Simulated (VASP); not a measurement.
# Where the states of Al₁₂W lie

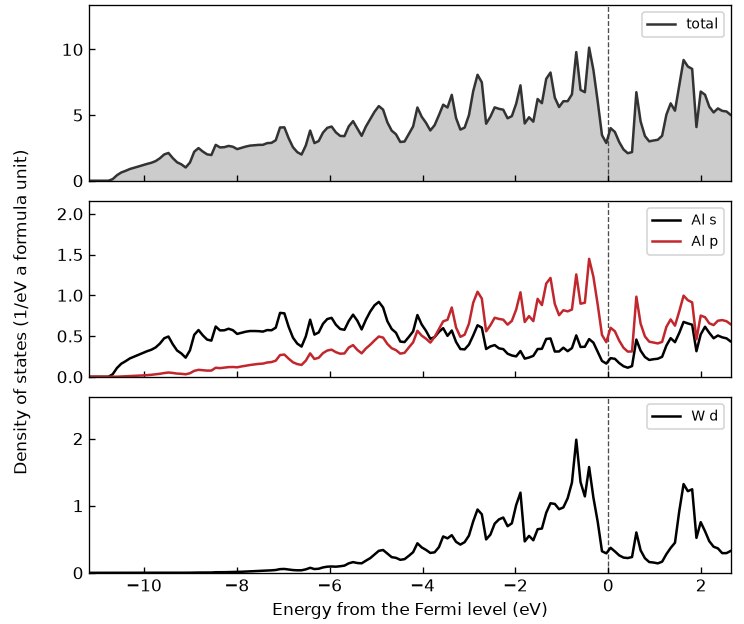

Al₁₂W in the cubic space group Im3̄, a = 7.539 Å. A PBEsol calculation by VASP (a plane-wave cutoff of 450 eV and 9 × 9 × 9 k-points). The cell was relaxed with PBEsol. Zero is the Fermi level.

The density of states at the Fermi level is 3.3 per eV and formula unit. By $\gamma = \pi^2 k_B^2 N(E_F)/3$ this means an electronic heat capacity of 7.8 mJ/(mol K²) times the temperature, before electron–phonon coupling raises it. The filled states reach without a break from zero down to about −10.7 eV and hold 42 electrons a formula unit. The run's other 8 electrons a formula unit lie deeper. What lies between the atoms' spheres is in the total alone. No spin–orbit coupling is included, which for W changes the states noticeably. The run says nothing on whether this crystal structure is the stable one.

Run time: 2.7 min on 2 MPI ranks of Intel Xeon 6975P-C (Granite Rapids), shared host (VASP, SCF and DOS, PBEsol, Al12W, 13 atoms, k-mesh 9×9×9, cutoff 450 eV).
